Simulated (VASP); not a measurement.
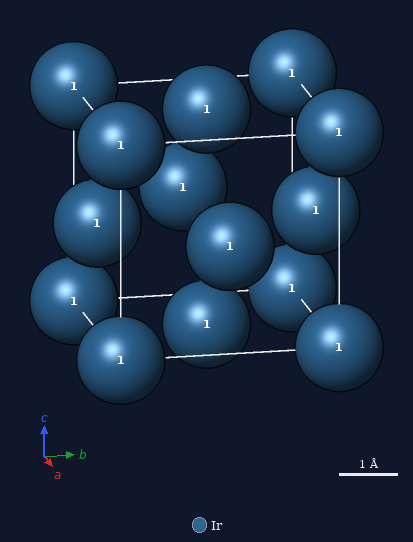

*The starting structure (spheres-only view of the cell 4 times as large as that of the calculation, set on its symmetry axes, seen slightly off an axis; atoms are numbered from 1 in the order of the input).*

Geometry relaxation, with input and output: Ir (part 1 of 2)

Ir (Fm-3m, 1 atom in the cell), computed with Kohn-Sham DFT of a periodic cell, r2SCAN with rVV10, VASP PAW PBE potentials, recommended, no spin polarisation (VASP 6.6.1).

The structure derives from a Materials Project entry.

## OSZICAR
```
N       E                     dE             d eps       ncg     rms          rms(c)
DAV:   1     0.539869637928E+01    0.53987E+01   -0.50676E+03  3128   0.120E+03
DAV:   2    -0.538489507256E+02   -0.59248E+02   -0.57686E+02  3136   0.222E+02
DAV:   3    -0.546095450815E+02   -0.76059E+00   -0.75944E+00  4496   0.351E+01
DAV:   4    -0.546148762841E+02   -0.53312E-02   -0.53300E-02  3984   0.212E+00
DAV:   5    -0.546149302486E+02   -0.53965E-04   -0.53963E-04  4592   0.141E-01    0.156E+01
DAV:   6    -0.517880030998E+02    0.28269E+01   -0.27668E+00  3576   0.211E+01    0.499E+00
DAV:   7    -0.521135794326E+02   -0.32558E+00   -0.26708E-01  3120   0.551E+00    0.336E+00
DAV:   8    -0.519783157071E+02    0.13526E+00   -0.32022E-01  3168   0.450E+00    0.103E+00
DAV:   9    -0.522369498955E+02   -0.25863E+00   -0.86954E-02  3144   0.224E+00    0.378E-01
DAV:  10    -0.522425497522E+02   -0.55999E-02   -0.66372E-03  3480   0.735E-01    0.153E-01
DAV:  11    -0.522391430786E+02    0.34067E-02   -0.23162E-03  3544   0.522E-01    0.226E-01
DAV:  12    -0.522443122857E+02   -0.51692E-02   -0.22407E-03  3264   0.399E-01    0.291E-02
DAV:  13    -0.522444747148E+02   -0.16243E-03   -0.23650E-04  4144   0.135E-01    0.167E-02
DAV:  14    -0.522444747292E+02   -0.14416E-07   -0.48892E-06  3824   0.239E-02    0.775E-03
DAV:  15    -0.522444751649E+02   -0.43564E-06   -0.22067E-06  3968   0.163E-02    0.432E-03
DAV:  16    -0.522444772049E+02   -0.20401E-05   -0.15175E-06  3280   0.113E-02    0.952E-04
DAV:  17    -0.522444772053E+02   -0.38233E-09   -0.10589E-07  2832   0.352E-03
   1 F= -.52244477E+02 E0= -.52241957E+02  d E =-.522445E+02
       N       E                     dE             d eps       ncg     rms          rms(c)
DAV:   1    -0.522700433706E+02   -0.25566E-01   -0.15375E+00  3360   0.207E+01    0.191E+00
DAV:   2    -0.522358973960E+02    0.34146E-01   -0.95957E-02  3472   0.396E+00    0.542E-01
DAV:   3    -0.522345199999E+02    0.13774E-02   -0.10585E-02  3632   0.154E+00    0.268E-01
DAV:   4    -0.522357656236E+02   -0.12456E-02   -0.90355E-04  3592   0.229E-01    0.159E-01
DAV:   5    -0.522357070821E+02    0.58542E-04   -0.19685E-04  4432   0.137E-01    0.311E-02
DAV:   6    -0.522358189871E+02   -0.11191E-03   -0.85167E-05  3184   0.843E-02    0.459E-03
DAV:   7    -0.522358287957E+02   -0.98086E-05   -0.49134E-06  3136   0.312E-02    0.258E-03
DAV:   8    -0.522358288581E+02   -0.62423E-07   -0.19997E-06  3960   0.148E-02    0.151E-03
DAV:   9    -0.522358293364E+02   -0.47829E-06   -0.12982E-07  2552   0.504E-03    0.327E-04
DAV:  10    -0.522358293692E+02   -0.32743E-07   -0.10347E-08  1608   0.139E-03
   2 F= -.52235829E+02 E0= -.52233462E+02  d E =0.864784E-02
       N       E                     dE             d eps       ncg     rms          rms(c)
DAV:   1    -0.522670691738E+02   -0.31240E-01   -0.98039E-01  3344   0.165E+01    0.134E+00
DAV:   2    -0.522450545438E+02    0.22015E-01   -0.65921E-02  3432   0.321E+00    0.492E-01
DAV:   3    -0.522441546510E+02    0.89989E-03   -0.65810E-03  3624   0.119E+00    0.276E-01
DAV:   4    -0.522445967909E+02   -0.44214E-03   -0.28344E-03  3384   0.397E-01    0.774E-02
DAV:   5    -0.522450483865E+02   -0.45160E-03   -0.41789E-04  3816   0.231E-01    0.170E-02
DAV:   6    -0.522450560245E+02   -0.76380E-05   -0.10725E-05  4400   0.344E-02    0.530E-03
DAV:   7    -0.522450542004E+02    0.18241E-05   -0.41809E-06  3136   0.306E-02    0.214E-03
DAV:   8    -0.522450603810E+02   -0.61806E-05   -0.16553E-06  3176   0.175E-02    0.458E-04
DAV:   9    -0.522450603974E+02   -0.16368E-07   -0.49720E-08  2792   0.250E-03
   3 F= -.52245060E+02 E0= -.52242571E+02  d E =-.583192E-03
```

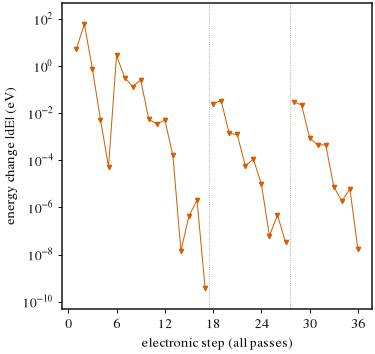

*Convergence of the self-consistent field: energy change |dE| against the electronic step. Each stretch between dotted lines is the SCF of one geometry step of a relaxation.*

The 3 ionic steps take 9 to 17 electronic steps each. The density is held fixed in the first few steps, and dE rises again when its update begins.

## Parts of OUTCAR
```
SYSTEM = Ir
   BPARAM = 11.95
   EDIFF = 1E-7
   EDIFFG = -0.005
   ENCUT = 600
   IBRION = 2
   ISIF = 3
   ISMEAR = 0
   IVDW_NL = 2
   LASPH = .TRUE.
   LREAL = .FALSE.
   METAGGA = R2SCAN
   NELM = 60
   NSW = 90
   PREC = Accurate

 ion  position               nearest neighbor table
   1  0.000  0.000  0.000-

  LATTYP: Found a face centered cubic cell.
 ALAT       =     3.8539293400

  Lattice vectors:

 A1 = (   0.0000000000,   1.9269646700,   1.9269646700)
 A2 = (   1.9269646700,   0.0000000000,   1.9269646700)
 A3 = (   1.9269646700,   1.9269646700,   0.0000000000)

Analysis of symmetry for initial positions (statically):
=====================================================================
 Subroutine PRICEL returns:
 Original cell was already a primitive cell.

 Routine SETGRP: Setting up the symmetry group for a
 face centered cubic supercell.

 Subroutine GETGRP returns: Found 48 space group operations
 (whereof 48 operations were pure point group operations)
 out of a pool of 48 trial point group operations.

The static configuration has the point symmetry O_h .

Analysis of symmetry for dynamics (positions and initial velocities):
=====================================================================
 Subroutine PRICEL returns:
 Original cell was already a primitive cell.

 Routine SETGRP: Setting up the symmetry group for a
 face centered cubic supercell.

 Subroutine GETGRP returns: Found 48 space group operations
 (whereof 48 operations were pure point group operations)
 out of a pool of 48 trial point group operations.

The dynamic configuration has the point symmetry O_h .

 Subroutine INISYM returns: Found 48 space group operations
 (whereof 48 operations are pure point group operations),
 and found     1 'primitive' translations

----------------------------------------------------------------------------------------

                                     Primitive cell

  volume of cell :      14.3104

  direct lattice vectors                    reciprocal lattice vectors
     0.000000000  1.926964670  1.926964670    -0.259475437  0.259475437  0.259475437
     1.926964670  0.000000000  1.926964670     0.259475437 -0.259475437  0.259475437
     1.926964670  1.926964670  0.000000000     0.259475437  0.259475437 -0.259475437

  length of vectors
     2.725139571  2.725139571  2.725139571     0.449424640  0.449424640  0.449424640

  position of ions in fractional coordinates (direct lattice)
     0.000000000  0.000000000  0.000000000

  ion indices of the primitive-cell ions
   primitive index   ion index
                 1           1

----------------------------------------------------------------------------------------

 KPOINTS: k-points

Automatic generation of k-mesh.
 Grid dimensions read from file:
 generate k-points for:   18   18   18

 Generating k-lattice:

  Cartesian coordinates                     Fractional coordinates (reciprocal lattice)
    -0.014415302  0.014415302  0.014415302     0.055555556  0.000000000  0.000000000
     0.014415302 -0.014415302  0.014415302     0.000000000  0.055555556  0.000000000
     0.014415302  0.014415302 -0.014415302     0.000000000  0.000000000  0.055555556

  Length of vectors
     0.024968036  0.024968036  0.024968036

  Shift w.r.t. Gamma in fractional coordinates (k-lattice)
     0.000000000  0.000000000  0.000000000

 Subroutine IBZKPT returns following result:
 ===========================================

 Found    195 irreducible k-points:

 Following reciprocal coordinates:
            Coordinates               Weight
  0.000000  0.000000  0.000000      1.000000
  0.055556  0.000000  0.000000      8.000000
  0.111111  0.000000  0.000000      8.000000
  0.166667  0.000000  0.000000      8.000000
  0.222222  0.000000  0.000000      8.000000
  0.277778  0.000000  0.000000      8.000000
  0.333333  0.000000  0.000000      8.000000
  0.388889  0.000000  0.000000      8.000000
  0.444444  0.000000  0.000000      8.000000
  0.500000  0.000000  0.000000      4.000000
  0.055556  0.055556  0.000000      6.000000
  0.111111  0.055556  0.000000     24.000000
  0.166667  0.055556  0.000000     24.000000
  0.222222  0.055556  0.000000     24.000000
  0.277778  0.055556  0.000000     24.000000
  0.333333  0.055556  0.000000     24.000000
  0.388889  0.055556  0.000000     24.000000
  0.444444  0.055556  0.000000     24.000000
  0.500000  0.055556  0.000000     24.000000
 -0.444444  0.055556  0.000000     24.000000
 -0.388889  0.055556  0.000000     24.000000
 -0.333333  0.055556  0.000000     24.000000
 -0.277778  0.055556  0.000000     24.000000
 -0.222222  0.055556  0.000000     24.000000
 [... further k-points ...]
   k-points           NKPTS =    195   k-points in BZ     NKDIM =    195   number of bands    NBANDS=      8
   number of dos      NEDOS =    301   number of ions     NIONS =      1
   total plane-waves  NPLWV =  13824
   dimension x,y,z NGX =    24 NGY =   24 NGZ =   24
   dimension x,y,z NGXF=    48 NGYF=   48 NGZF=   48
   ions per type =               1
   NGX,Y,Z   is equivalent  to a cutoff of  14.64, 14.64, 14.64 a.u.
   NGXF,Y,Z  is equivalent  to a cutoff of  29.28, 29.28, 29.28 a.u.
 SYSTEM =  Ir
   PREC   = accura    normal or accurate (medium, high low for compatibility)
   ISTART =      0    job   : 0-new  1-cont  2-samecut
   ICHARG =      2    charge: 1-file 2-atom 10-const
   ISPIN  =      1    spin polarized calculation?
   LNONCOLLINEAR =      F non collinear calculations
   LSORBIT =      F    spin-orbit coupling
   LASPH  =      T    aspherical Exc in radial PAW
   ENCUT  =  600.0 eV  44.10 Ry    6.64 a.u.   5.44  5.44  5.44*2*pi/ulx,y,z
   NELM   =     60;   NELMIN=  2; NELMDL= -5     # of ELM steps
   EDIFF  = 0.1E-06   stopping-criterion for ELM
   LREAL  =      F    real-space projection
   EDIFFG = -.5E-02   stopping-criterion for IOM
   NSW    =     90    number of steps for IOM
   IBRION =      2    ionic relax: 0-MD 1-quasi-New 2-CG
   NFREE  =      1    steps in history (QN), initial steepest desc. (CG)
   ISIF   =      3    stress and relaxation
   ISYM   =      2    0-nonsym 1-usesym 2-fastsym
   POTIM  = 0.5000    time-step for ionic-motion
   TEBEG  =    0.0;   TEEND  =   0.0 temperature during run
   PSTRESS=    0.0 pullay stress
   NELECT =       9.0000    total number of electrons
   NUPDOWN=      -1.0000    fix difference up-down
   EMIN   =  10.00;   EMAX   =-10.00  energy-range for DOS
   EFERMI =   0.00;   METHOD = LEGACY
   ISMEAR =     0;   SIGMA  =   0.10  broadening in eV -4-tet -1-fermi 0-gaus
   EFERMI_NEDOS =   21; number of points for ismear=-14 and -15
   IALGO  =     38    algorithm
   IMIX   =      4    mixing-type and parameters
     AMIX     =   0.40;   BMIX     =  1.00
     AMIX_MAG =   1.60;   BMIX_MAG =  1.00
  volume/ion in A,a.u.               =      14.31        96.57
  Fermi-wavevector in a.u.,A,eV,Ry     =   1.402615  2.650559 26.767147  1.967330
  Thomas-Fermi vector in A             =   2.525359
   LORBIT       =      0    0 simple, 1 ext, 2 COOP (PROOUT), +10 PAW based schemes
   METAGGA = R2SCAN    functional components
   LHFCALC =     F    Hartree Fock is set to
   AEXX    =    0.0000 exact exchange contribution
   IVDW_NL    =     2    kernel type
   BPARAM     =11.9500
   IVDW    =     0    specifies the selected vdW correction
   LEPSILON=     F    determine dielectric tensor
   LRPA    =     F    only Hartree local field effects (RPA)
 conjugate gradient relaxation of ions
 non-spin polarized calculation
 Gauss-broadening in eV      SIGMA  =   0.10
  energy-cutoff  :      600.00
  volume of cell :       14.31
 maximum number of plane-waves:       531
 NGX is ok and might be reduce to    24
   NGX = 11   NGY = 11   NGZ = 11

--------------------------------------- Ionic step        1  -------------------------------------------

 number of electron       9.0000000 magnetization

 Free energy of the ion-electron system (eV)
  ---------------------------------------------------
  ext. energy  EPLUGINS =         0.00000000
  ---------------------------------------------------
  free energy    TOTEN  =       -52.24447721 eV

  energy without entropy =      -52.23943616  energy(sigma->0) =      -52.24195668
```

Run time: the VASP run behind this took 3.3 min of wall time on one MPI rank of Intel Xeon Platinum 8559C (Emerald Rapids). Launch command: `mpirun -np 1 vasp_std > vasp.out`. The host was shared with other jobs, which can slow a run.
